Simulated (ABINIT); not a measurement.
MgI2: effective mass calculation (part 1 of 3)

The run: effective mass calculation of MgI2 (P-3m1, 3 atoms in the cell). Method and program: Kohn-Sham DFT of a periodic cell, PBE, spin-orbit coupling, unnamed-code PAW PBE default generated set, frozen core, no spin polarisation (ABINIT 10.8.3).

The structure derives from an entry of the Crystallography Open Database.

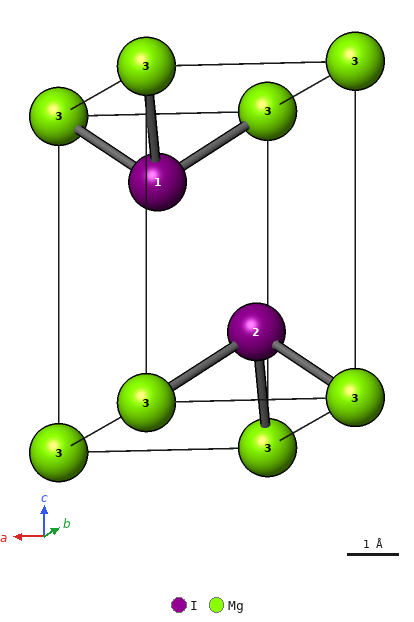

Fig. 1: The structure (ball-and-stick view of the cell of the calculation, seen at an oblique angle; atoms are numbered from 1 in the order of the input). An atom can appear more than once, as a periodic image. Near neighbours in the periodic cell (some may lie outside the picture): I has 3 Mg at 2.94 Å; Mg has 6 I at 2.94 Å.

### Input file
```
# Datasets
ndtset 3

# Pseudopotentials
pp_dirpath "./"
pseudos "I.GGA_PBE-dft.xml, Mg.GGA_PBE-dft.xml"

# Structure
acell 7.823466156 7.823466156 13.0013157374
rprim
     1.0000000000     0.0000000000     0.0000000000
    -0.5000000000     0.8660254038     0.0000000000
     0.0000000000     0.0000000000     1.0000000000
ntypat 2
znucl 53 12
natom 3
typat 1 1 2
xred
            2/3            1/3            3/4
            1/3            2/3            1/4
            0.0            0.0            0.0

# Plane-wave basis
ecut 12.0
pawecutdg 24.0
pawxcdev 0

# Exchange and correlation
ixc 11

# Bands and occupations
occopt 1

# Spin
nspinor 2
nspden 1
pawspnorb 1

# SCF cycle
nstep 80
diemac 6.0

# Output
iomode 3
prteig 0
prtebands 0

# Dataset 1: ground state
kptopt1 4
ngkpt1 6 6 3
nshiftk1 1
shiftk1 0.0 0.0 0.0
nband1 44
tolvrs1 1.0e-11
prtden1 1
prtwf1 0

# Datasets 2 and 3: the band edges
kptopt2 0
nkpt2 2
kpt2
  0.0 0.0 0.0
  1/2 0.0 1/3
istwfk2 2*1
nband2 50
getden2 1
kptopt3 0
nkpt3 2
kpt3
  0.0 0.0 0.0
  1/2 0.0 1/3
istwfk3 2*1
nband3 50
getden3 1

# Dataset 2: bands at fixed density
iscf2 -2
nbdbuf2 2
tolwfr2 1.0e-20
nstep2 200

# Dataset 3: effective masses
iscf3 -3
getwfk3 2
rfelfd3 2
rfdir3 1 1 1
nqpt3 1
qpt3 0.0 0.0 0.0
tolwfr3 1.0e-20
nbdbuf3 2
nstep3 200
efmas3 1
efmas_bands3 43 44 45 46
efmas_calc_dirs3 1
efmas_n_dirs3 5
efmas_dirs3
  1 0 0
  0 1 0
  0 0 1
  1 1 0
  1 1 1
efmas_ntheta3 100
prtwf3 0
prtden3 0
prtpot3 0
```

Run as:
```bash
abinit run.abi > log 2>&1
```

### Log
```
.Version 10.8.3 of ABINIT
 DATASET    1 : space group P3 2 1 (#150); Bravais hP (primitive hexag.)
================================================================================
 Values of the parameters that define the memory need for DATASET  1.
     intxc =       0    ionmov =       0      iscf =      17    lmnmax =      32
     lnmax =       8     mgfft =      45  mpssoang =       4    mqgrid =    3001
     natom =       3  nloc_mem =       2    nspden =       1   nspinor =       2
    nsppol =       1      nsym =       6    n1xccc =       1    ntypat =       2
    occopt =       1   xclevel =       2
       mpw =        1398          nfft =       32805          nkpt =          24
 PAW method is used; the additional fine FFT grid is defined by:
   mgfftf=        60    nfftf =     77760
================================================================================
================================================================================

 DATASET    2 : space group P3 2 1 (#150); Bravais hP (primitive hexag.)
================================================================================
 Values of the parameters that define the memory need for DATASET  2.
     intxc =       0    ionmov =       0      iscf =      -2    lmnmax =      32
     lnmax =       8     mgfft =      45  mpssoang =       4    mqgrid =    3001
     natom =       3  nloc_mem =       2    nspden =       1   nspinor =       2
    nsppol =       1      nsym =       6    n1xccc =       1    ntypat =       2
    occopt =       1   xclevel =       2
       mpw =        1378          nfft =       32805          nkpt =           2
 PAW method is used; the additional fine FFT grid is defined by:
   mgfftf=        60    nfftf =     77760
================================================================================
================================================================================

 DATASET    3 : space group P3 2 1 (#150); Bravais hP (primitive hexag.)
================================================================================
 Values of the parameters that define the memory need for DATASET  3 (RF).
     intxc =       0      iscf =      -3    lmnmax =      32     lnmax =       8
     mgfft =      45  mpssoang =       4    mqgrid =    3001     natom =       3
  nloc_mem =       2    nspden =       1   nspinor =       2    nsppol =       1
      nsym =       6    n1xccc =       1    ntypat =       2    occopt =       1
   xclevel =       2
      nfft =       32805          nkpt =           2
================================================================================
================================================================================

--------------------------------------------------------------------------------
------------- Echo of variables that govern the present computation ------------
--------------------------------------------------------------------------------
 -outvars: echo values of preprocessed input variables --------
            acell      7.8234661560E+00  7.8234661560E+00  1.3001315737E+01 Bohr
              amu      1.26904470E+02  2.43050000E+01
           diemac      6.00000000E+00
             ecut      1.20000000E+01 Hartree
           getden1          0
           getden2          1
           getden3          1
           getwfk1          0
           getwfk2          0
           getwfk3          2
             iscf1         17
             iscf2         -2
             iscf3         -3
              ixc          11
           jdtset        1    2    3
           kptopt1          4
           kptopt2          0
           kptopt3          0
         kptrlatt        6    0    0      0    6    0      0    0    3
          kptrlen1     3.90039472E+01
          kptrlen2     3.00000000E+01
          kptrlen3     3.00000000E+01
            natom           3
            nband1         44
            nband2         50
            nband3         50
           nbdbuf1          0
           nbdbuf2          2
           nbdbuf3          2
           ndtset           3
            ngfft          27      27      45
          ngfftdg          36      36      60
             nkpt1         24
             nkpt2          2
             nkpt3          2
             nqpt1          0
             nqpt2          0
             nqpt3          1
          nspinor           2
            nstep1         80
            nstep2        200
            nstep3        200
             nsym           6
           ntypat           2
        optdriver1          0
        optdriver2          0
        optdriver3          1
        pawcpxocc           2
        pawecutdg      2.40000000E+01 Hartree
        pawspnorb           1
         pawxcdev           0
           prtden1          1
           prtden2          1
           prtden3          0
        prtebands           0
           prteig           0
            prtwf1          0
            prtwf2          1
            prtwf3          0
           rfelfd1          0
           rfelfd2          0
           rfelfd3          2
            rprim      1.0000000000E+00  0.0000000000E+00  0.0000000000E+00
                      -5.0000000000E-01  8.6602540380E-01  0.0000000000E+00
                       0.0000000000E+00  0.0000000000E+00  1.0000000000E+00
           shiftk1     0.00000000E+00  0.00000000E+00  0.00000000E+00
           shiftk2     5.00000000E-01  5.00000000E-01  5.00000000E-01
           shiftk3     5.00000000E-01  5.00000000E-01  5.00000000E-01
          spgroup         150
           tolvrs1     1.00000000E-11
           tolvrs2     0.00000000E+00
           tolvrs3     0.00000000E+00
           tolwfr1     0.00000000E+00
           tolwfr2     1.00000000E-20
           tolwfr3     1.00000000E-20
            typat      1  1  2
           useylm           1
           xangst      2.0699999986E+00  1.1951150564E+00  5.1599999965E+00
                       6.9142978109E-18  2.3902301129E+00  1.7199999988E+00
                       0.0000000000E+00  0.0000000000E+00  0.0000000000E+00
            xcart      3.9117330780E+00  2.2584401456E+00  9.7509868031E+00
                       1.3066129216E-17  4.5168802912E+00  3.2503289344E+00
                       0.0000000000E+00  0.0000000000E+00  0.0000000000E+00
             xred      6.6666666667E-01  3.3333333333E-01  7.5000000000E-01
                       3.3333333333E-01  6.6666666667E-01  2.5000000000E-01
                       0.0000000000E+00  0.0000000000E+00  0.0000000000E+00
            znucl       53.00000   12.00000

================================================================================

 chkinp: Checking input parameters for consistency, jdtset=   1.

 chkinp: Checking input parameters for consistency, jdtset=   2.

 chkinp: Checking input parameters for consistency, jdtset=   3.

================================================================================
== DATASET  1 ==================================================================

--- !DatasetInfo
iteration_state: {dtset: 1, }
dimensions: {natom: 3, nkpt: 24, mband: 44, nsppol: 1, nspinor: 2, nspden: 1, mpw: 1398, }
cutoff_energies: {ecut:  12.0, pawecutdg:  24.0, }
electrons: {nelect:   4.40000000E+01, charge:   0.00000000E+00, occopt:   1.00000000E+00, tsmear:   1.00000000E-02, }
meta: {optdriver: 0, ionmov: 0, optcell: 0, iscf: 17, paral_kgb: 0, }
...

 Exchange-correlation functional for the present dataset will be:
  GGA: Perdew-Burke-Ernzerhof functional - ixc=11
  J.P.Perdew, K.Burke, M.Ernzerhof, PRL 77, 3865 (1996)

 Real(R)+Recip(G) space primitive vectors, cartesian coordinates (Bohr,Bohr^-1):
 R(1)=  7.8234662  0.0000000  0.0000000  G(1)=  0.1278206  0.0737972  0.0000000
 R(2)= -3.9117331  6.7753204  0.0000000  G(2)=  0.0000000  0.1475945  0.0000000
 R(3)=  0.0000000  0.0000000 13.0013157  G(3)=  0.0000000  0.0000000  0.0769153
 Unit cell volume ucvol=  6.8915411E+02 bohr^3
 Angles (23,13,12)=  9.00000000E+01  9.00000000E+01  1.20000000E+02 degrees

 Coarse grid specifications (used for wave-functions):

 getcut: wavevector=  0.0000  0.0000  0.0000  ngfft=  27  27  45
         ecut(hartree)=     12.000   => boxcut(ratio)=   2.13327

 Fine grid specifications (used for densities):

 getcut: wavevector=  0.0000  0.0000  0.0000  ngfft=  36  36  60
         ecut(hartree)=     24.000   => boxcut(ratio)=   2.08657

--- Pseudopotential description ------------------------------------------------
- pspini: atom type   1  psp file is ./I.GGA_PBE-dft.xml
 Pseudopotential format is: paw10
 basis_size (lnmax)=  8 (lmn_size= 32), orbitals=   0   0   1   1   2   2   3   3
 Spheres core radius: rc_sph= 2.63805767
 Shapefunction is NUMERIC type: directly read from atomic data file
 Radius for shape functions =  2.63805767
 Compensation charge density is not taken into account in XC energy/potential

- pspini: atom type   2  psp file is ./Mg.GGA_PBE-dft.xml
 Pseudopotential format is: paw10
 basis_size (lnmax)=  6 (lmn_size= 14), orbitals=   0   0   0   1   1   2
 Spheres core radius: rc_sph= 2.63805767
 Shapefunction is NUMERIC type: directly read from atomic data file
 Radius for shape functions =  2.63805767
 Compensation charge density is not taken into account in XC energy/potential

   6.00663171E+03                                ecore*ucvol(ha*bohr**3)
--------------------------------------------------------------------------------

================================================================================

--- !BeginCycle
iteration_state: {dtset: 1, }
solver: {iscf: 17, nstep: 80, nline: 4, wfoptalg: 10, }
tolerances: {tolvrs: 1.00E-11, }
...

     iter   Etot(hartree)      deltaE(h)  residm     nres2
 ETOT  1  -277.40875854521    -2.774E+02 3.522E+01 1.664E+01
 ETOT  2  -288.41735718045    -1.101E+01 2.346E-01 1.200E+01
 ETOT  3  -288.36011134106     5.725E-02 3.023E-02 4.324E+00
 ETOT  4  -288.33605851908     2.405E-02 7.778E-04 2.414E+00
 ETOT  5  -288.31259284767     2.347E-02 2.191E-04 6.405E-01
 ETOT  6  -288.30790239044     4.690E-03 3.679E-05 2.430E-01
 ETOT  7  -288.30481830754     3.084E-03 5.708E-05 1.972E-03
 ETOT  8  -288.30486260001    -4.429E-05 2.367E-07 1.317E-04
 ETOT  9  -288.30487413729    -1.154E-05 1.058E-07 3.592E-04
 ETOT 10  -288.30486952859     4.609E-06 7.484E-08 8.363E-06
 ETOT 11  -288.30486969711    -1.685E-07 5.227E-10 6.389E-07
 ETOT 12  -288.30486973027    -3.316E-08 1.653E-10 1.554E-07
 ETOT 13  -288.30486973131    -1.035E-09 2.352E-11 1.028E-08
 ETOT 14  -288.30486973160    -2.954E-10 6.858E-12 2.336E-09
 ETOT 15  -288.30486973162    -1.717E-11 3.503E-13 4.575E-10
 ETOT 16  -288.30486973162     1.137E-13 3.384E-14 1.190E-10
 ETOT 17  -288.30486973163    -6.708E-12 3.558E-14 1.052E-11
 ETOT 18  -288.30486973163    -2.160E-12 2.829E-15 1.803E-12

 At SCF step   18       nres2   =  1.80E-12 < tolvrs=  1.00E-11 =>converged.

 Cartesian components of stress tensor (hartree/bohr^3)
  sigma(1 1)= -4.61624447E-06  sigma(3 2)=  0.00000000E+00
  sigma(2 2)= -4.61624492E-06  sigma(3 1)=  0.00000000E+00
  sigma(3 3)=  1.48137886E-05  sigma(2 1)=  0.00000000E+00

--- !ResultsGS
iteration_state: {dtset: 1, }
comment   : Summary of ground state results
lattice_vectors:
- [  7.8234662,   0.0000000,   0.0000000, ]
- [ -3.9117331,   6.7753204,   0.0000000, ]
- [  0.0000000,   0.0000000,  13.0013157, ]
lattice_lengths: [   7.82347,    7.82347,   13.00132, ]
lattice_angles: [ 90.000,  90.000, 120.000, ] # degrees, (23, 13, 12)
lattice_volume:   6.8915411E+02
convergence: {deltae: -2.160E-12, res2:  1.803E-12, residm:  2.829E-15, diffor: null, }
etotal    :  -2.88304870E+02
entropy   :   0.00000000E+00
fermie    :  -2.33329495E-03
cartesian_stress_tensor: # hartree/bohr^3
- [ -4.61624447E-06,   0.00000000E+00,   0.00000000E+00, ]
- [  0.00000000E+00,  -4.61624492E-06,   0.00000000E+00, ]
- [  0.00000000E+00,   0.00000000E+00,   1.48137886E-05, ]
pressure_GPa:  -5.4736E-02
xred      :
- [  6.6667E-01,   3.3333E-01,   7.5000E-01,  I]
- [  3.3333E-01,   6.6667E-01,   2.5000E-01,  I]
- [  0.0000E+00,   0.0000E+00,   0.0000E+00, Mg]
cartesian_forces: # hartree/bohr
- [ -2.75340384E-28,   1.05978563E-28,   4.50986507E-03, ]
- [  2.75340384E-28,  -5.29892817E-29,  -4.50986507E-03, ]
- [ -0.00000000E+00,  -5.29892817E-29,  -0.00000000E+00, ]
force_length_stats: {min:   5.29892817E-29, max:   4.50986507E-03, mean:   3.00657671E-03, }
...

 Integrated electronic density in atomic spheres:
```

Cost: the ABINIT run behind this (3 atoms in its input) took 5.6 min on one thread of Arm Neoverse V1. The host was shared with other jobs, which can slow a run.
